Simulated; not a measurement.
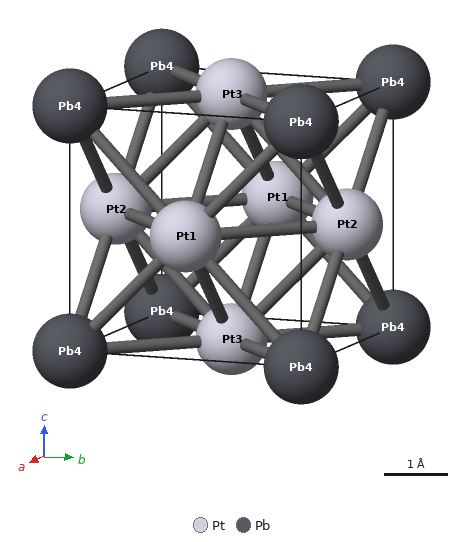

*The structure (ball-and-stick view of the cell of the calculation, seen slightly off an axis; atoms are numbered from 1 in the order of the input). An atom can appear more than once, as a periodic image.*

Run report: Pt$_{3}$Pb, field-gradient calculation

Pt$_{3}$Pb (Pm-3m, 4 atoms in the cell), computed with DFT, LDA, all-electron PAW with datasets made for the crystal, scalar-relativistic, no spin polarisation.

The structure derives from an entry of the Crystallography Open Database. Its volume is 0.94 times that of the source entry. It belongs to a series of runs on one base structure; here: volume scaled by 0.94, crystal datasets. Figures and captions count atoms from 1; the log counts them from 0 in places.

### The input
```yaml
crystal:
  lattice:
    - [3.9751604292, 0.0, 0.0]
    - [0.0, 3.9751604292, 0.0]
    - [0.0, 0.0, 3.9751604292]
  atoms:
    - { symbol: Pt, position: [0.0, 0.5, 0.5] }
    - { symbol: Pt, position: [0.5, 0.0, 0.5] }
    - { symbol: Pt, position: [0.5, 0.5, 0.0] }
    - { symbol: Pb, position: [0.0, 0.0, 0.0] }
kpoints:
  mp_grid: { grid: [9, 9, 9] }
scf:
  occupations: { method: fermi_dirac, width: 0.03 }
hamiltonian:
  xc: lda
  pseudopotentials: { kind: all_electron, datasets: crystal }
output:
  forces: true
  stress: true
  eigenvalues: true
  efg: { contact_densities: true }
```

Run as:
```bash
dft run input.yaml --threads 1 --pin off --max-ram 4096MiB --backend cpu --events-out ev --progress --plain --runs-dir out
```

### The program's output
```
hamiltonian.pseudopotentials.datasets: crystal makes datasets for this crystal and solves the spheres of its atoms anew in each pass: cutoff 280.0 eV, the density's 1120.0 eV; recipe 10b977cc82c7.33, for an error of 0.50 meV an atom under PBE, 2.0 meV for the cell; an energy difference from a run of another recipe may be off by several times the error for the cell, under r2SCAN by more, where some 0.1 meV an atom stays at smaller errors; Pt in spheres of 1.376 Å, 10 of its electrons in bands, 8 on its site; Pb in spheres of 1.376 Å, 14 of its electrons in bands, 8 on its site; only band paths and densities of states list, in semicore columns, the levels of the semicore shells that are solved separately: 5s of Pt, 5p of Pt, 5s of Pb, 5p of Pb
band count auto-derived: 28 (N_el = 44.0; filled up to band 22; 27 by the electrons, moments and atoms)
Pt, Pb: output.efg is read without spin–orbit coupling, which moves field gradients at and beside such atoms by some per cent and up to a factor of two; PAW files take it under magnetization.noncollinear and magnetization.spin_orbit
Engine: dft, aarch64-unknown-linux-gnu
Pseudopotentials: kind: all_electron
Pseudopotential: Pt, paw, valence charge 18, recommended cutoff 280 eV (normal), crystal/all_electron/lda/scalar/gaussian/Pt, Koelling and Harmon's equation, gaussian nucleus
Pseudopotential: Pb, paw, valence charge 22, recommended cutoff 280 eV (normal), crystal/all_electron/lda/scalar/gaussian/Pb, Koelling and Harmon's equation, gaussian nucleus
Functional definition: SPW92
  exchange = slater_x
  correlation = pw_c
Crystal: 4 atoms, lattice volume = 62.815 Å³
Basis set: ecut = 280 eV, 691 PW (Γ)
Bands: 28, of which v1, the nominal top of the filled ones, is band 22 counted from 1 (21 counted from 0)
Symmetry: 48 space group operations
Space group: Pm-3m (ITA 221), of the structure as read, at distance tolerance 4.0e-5 Å
k-points: 35 of 729
Non-local potential: Pt, projectors of the file, l = 0: 1, l = 1: 1, l = 2: 2
Non-local potential: Pb, projectors of the file, l = 0: 1, l = 1: 1, l = 2: 2
PAW form: soft (Blöchl's): semilocal exchange-correlation on the pseudo side does not see the compensation charge
PAW one-centre angular grid: Pt, 590 points (default); XC on its mesh's 1817 points in the sphere
PAW one-centre angular grid: Pb, 590 points (default); XC on its mesh's 1809 points in the sphere
Initial density: superposition of atomic densities (neutral atoms: chi_scale 0, normalization atom)
Initial wavefunctions: pseudopotential atomic-orbital guess
Functional: x = slater, c = lda
iter 1 solved again at ethr=8.68e-3 eV; its pass at ethr=1.00e-1 eV (dr2=3.82e0 eV) is discarded
SCF iter   1: F=—  HF=-2069802.674729 eV  |F-HF|=—  |Δ(HF+E_count)|=         —  Δρ=8.30e-2  dr2=4.19e0  ethr=8.68e-3  ⟨swp⟩=3.0  Hψ=5017  notcnv=0
preconditioner: auto → Kerker (q_TF=auto, 2.571 Å⁻¹)  [metal: Δε(μ)=0.036 eV  Ē_g=11.130 eV  σ=0.030 eV  W_gap=0.29  n_scr=18 (ndim 8)  ℏωp=31.1 eV  f_vac=0.000  D(μ)=1.76/eV (n_scr^D=18)]
SCF iter   2: F=—  HF=-2069801.854955 eV  |F-HF|=—  |Δ(HF+E_count)|=   8.20e-1  Δρ=4.43e-2  dr2=1.21e0  ethr=8.68e-3  ⟨swp⟩=2.1  Hψ=1963  notcnv=0
iter 3 solved again at ethr=2.29e-4 eV; its pass at ethr=2.76e-3 eV (dr2=1.01e-1 eV) is discarded
SCF iter   3: F=—  HF=-2069801.358138 eV  |F-HF|=—  |Δ(HF+E_count)|=   4.97e-1  Δρ=1.18e-2  dr2=1.03e-1  ethr=2.29e-4  ⟨swp⟩=2.1  Hψ=4760  notcnv=0
SCF iter   4: F=—  HF=-2069801.412088 eV  |F-HF|=—  |Δ(HF+E_count)|=   5.39e-2  Δρ=2.90e-3  dr2=1.04e-2  ethr=2.29e-4  ⟨swp⟩=3.5  Hψ=2331  notcnv=0
SCF iter   5: F=—  HF=-2069801.411884 eV  |F-HF|=—  |Δ(HF+E_count)|=   2.03e-4  Δρ=8.34e-4  dr2=9.13e-4  ethr=2.36e-5  ⟨swp⟩=2.5  Hψ=1918  notcnv=0  defer=1
SCF iter   6: F=—  HF=-2069801.411608 eV  |F-HF|=—  |Δ(HF+E_count)|=   2.77e-4  Δρ=4.21e-4  dr2=1.76e-4  ethr=2.08e-6  ⟨swp⟩=2.4  Hψ=2119  notcnv=0  defer=1
SCF iter   7: F=—  HF=-2069801.411571 eV  |F-HF|=—  |Δ(HF+E_count)|=   3.67e-5  Δρ=8.82e-5  dr2=4.82e-6  ethr=4.01e-7  ⟨swp⟩=3.0  Hψ=2080  notcnv=0
SCF iter   8: F=—  HF=-2069801.411561 eV  |F-HF|=—  |Δ(HF+E_count)|=   1.07e-5  Δρ=2.04e-5  dr2=4.76e-7  ethr=1.10e-8  ⟨swp⟩=3.0  Hψ=2335  notcnv=0
SCF iter   9: F=-2069801.411561 eV  HF=-2069801.411561 eV  |F-HF|=2.77e-8  |Δ(HF+E_count)|=   1.14e-7  Δρ=7.96e-6  dr2=5.92e-8  ethr=1.08e-9  ⟨swp⟩=3.0  Hψ=1861  notcnv=0
SCF 1 converged in 9 iterations: F = -2069801.411596 eV  dr2 = 5.92e-8
  Residual-converged pass: ⟨swp⟩=3.0  Hψ=2305  notcnv=0  max |occ|·‖R‖ = 6.7e-6 eV (tolerance 6.7e-6 eV)  dr2=5.77e-8  dr2_onsite=2.62e-8  max |Δocc| = 1.2e-10
  greatest PAW one-centre occupation: 0.977 electrons in one spin orbital (limit 2), on the Pb atom at site 3 (counted from 0), in its partial waves of l = 2
SCF converged after 9 iterations
Free energy (F): -2069801.411596 eV
Harris-Foulkes:  -2069801.411596 eV  (|F-HF|=2.77e-8)
Internal energy: -2069801.409048 eV  (E = F + TS)
E sigma→0 (E₀):  -2069801.410322 eV
Entropy (-TS):   -0.002549 eV (-0.637 meV/atom)
Past the cutoff: the bands carry plane waves up to 1.75 times it, of which those up to 1.5 times it add -0.000423 eV an atom, each by itself; the spheres take 0.000388 eV an atom off the energy for waves past 1.75 times it
By the cutoff:   a pressure is off by up to 0.009 GPa (1.2 times the spheres' own share and the shells' term, over an atom's volume, and 0.004 GPa: a bound that held against runs at twice the plane waves)
Past the cutoffs: a stress includes 0.0051 GPa for waves and charges beyond them, in addition to the slope of what the spheres take
In the spheres:  the bands' charges fall short by 1.3e-6 e at most (sound up to 1e-3), those of shells solved beside the bands by 4.4e-7 e (sound up to 5e-4)
Fermi energy:    28.915383 eV
--- Per-component energies (eV) ---
  E_band       = 953.245029
  E_kinetic    = 712.588516
  E_local      = -5035.021558  (includes V_loc(G=0)·N_el)
  E_nonlocal   = 864.183816
  E_hartree    = 2840.602739
  E_xc         = -348.061576
  E_vxc        = -405.977120  (∫ρ·V_xc dr)
  E_paw        = -2082857.270841  (= ΣΔE_a)
  E_vpaw       = -26925.448393  (= ΣTr[D̂ρ^β])
  E_ewald      = -12040.150114
  E_smearing   = -0.002549  (= −TS)
  E_closure    = 26061.719971  (closes the sum)
  Σ components = -2069801.411596   (vs F -2069801.411596, Δ=0.00e0)
  The terms above E_closure are by the made datasets' own strengths, without shells solved beside the bands.
--- Forces (eV/Å), atoms counted from 1 ---
  atom   1  Pt     0.00000000    -0.00000000    -0.00000000
  atom   2  Pt    -0.00000000    -0.00000000    -0.00000000
  atom   3  Pt     0.00000000     0.00000000    -0.00000000
  atom   4  Pb    -0.00000000     0.00000000    -0.00000000
  max |Σ_I F_I| component: 3.02e-29 eV/Å
--- Stress (GPa, compression-positive) ---
       12.147723       0.000000       0.000000
        0.000000      12.147723       0.000000
        0.000000       0.000000      12.147723
  P = ⅓ Tr σ = 12.1477 GPa (121.477 kbar)
  It holds what live shells' own plane waves past their cutoff add
--- PAW observables at the nuclei: V_zz in 10²¹ V/m², potentials from the cell's mean, atoms counted from 1 ---
  atom   1  Pt V_zz =   -18.227117   η = 0.0000   by run symmetry: allowed
            electrostatic potential = -16123.219260 V   contact ρ = 12031133.776864 e/Å³
  atom   2  Pt V_zz =   -18.227117   η = 0.0000   by run symmetry: allowed
            electrostatic potential = -16123.219261 V   contact ρ = 12031133.777053 e/Å³
  atom   3  Pt V_zz =   -18.227117   η = -0.0000   by run symmetry: allowed
            electrostatic potential = -16123.219261 V   contact ρ = 12031133.777004 e/Å³
  atom   4  Pb V_zz =    -0.000000   η = 0.0000   by run symmetry: forbidden
            electrostatic potential = -17488.379470 V   contact ρ = 16456694.587033 e/Å³
--- Band table (eV; the first three rows and the last of 35) ---
  k-point 0: bands = ["11.3121", "11.3121", "11.3821", "11.3821", "11.3821", "15.7108", "21.3533", "23.1108", "23.1108", "23.1108", "23.2131", "23.2131", "26.3263", "26.3263", "26.3263", "27.6244", "27.6244", "27.6366", "27.6366", "27.6366", "28.4647", "29.0272", "29.0272", "29.0272", "30.8255"]
  k-point 1: bands = ["11.3201", "11.3300", "11.3838", "11.3896", "11.3896", "15.8506", "21.4426", "23.0650", "23.1314", "23.1498", "23.1498", "23.3257", "25.9313", "25.9313", "26.2691", "26.7996", "27.6080", "27.6176", "27.7240", "27.7240", "28.3205", "29.0276", "29.3323", "29.3323", "31.2736"]
  k-point 2: bands = ["11.3402", "11.3753", "11.3881", "11.4084", "11.4084", "16.2582", "21.6005", "22.6088", "23.1863", "23.2396", "23.2396", "23.6531", "25.3847", "25.3847", "25.8174", "26.1229", "27.2496", "27.3877", "27.3877", "27.5086", "27.9598", "29.0288", "30.3269", "30.3269", "31.1900"]
  k-point 34: bands = ["11.3282", "11.3282", "11.3288", "11.5286", "11.5286", "17.9589", "22.2869", "22.5026", "22.5026", "24.6346", "24.6346", "24.7702", "24.7978", "25.0781", "25.0781", "26.4155", "26.4202", "26.4202", "26.9237", "26.9237", "27.8135", "28.5591", "28.6071", "28.6071", "29.3432"]
```

### Summary

| quantity | value |
| --- | --- |
| outcome | converged |
| space group (tolerance 0.01 Å) | Pm-3m (221) |
| electrons in bands (core shells apart) | 44 |
| free energy | −2069801.4116 eV |
| Fermi energy | 28.915 eV |
| pressure | 12.15 GPa |
| field gradient V_zz (10²¹ V/m²) | Pt −18.23, Pt −18.23, Pt −18.23, Pb 0.0000 |
| largest force (length of the vector) | under 0.001 eV/Å |
| hardware | 1 thread of Arm Neoverse V1, 112 GiB of memory available, shared host |
| wall time | 21 s |
| peak memory | 0.76 GiB |

### Remarks

Warnings of the run: the field gradients leave out spin–orbit coupling. Spin–orbit coupling is left out, which matters for Pb and Pt. The cell is under a pressure of 12.1 GPa at this level, so it is not at its equilibrium volume.
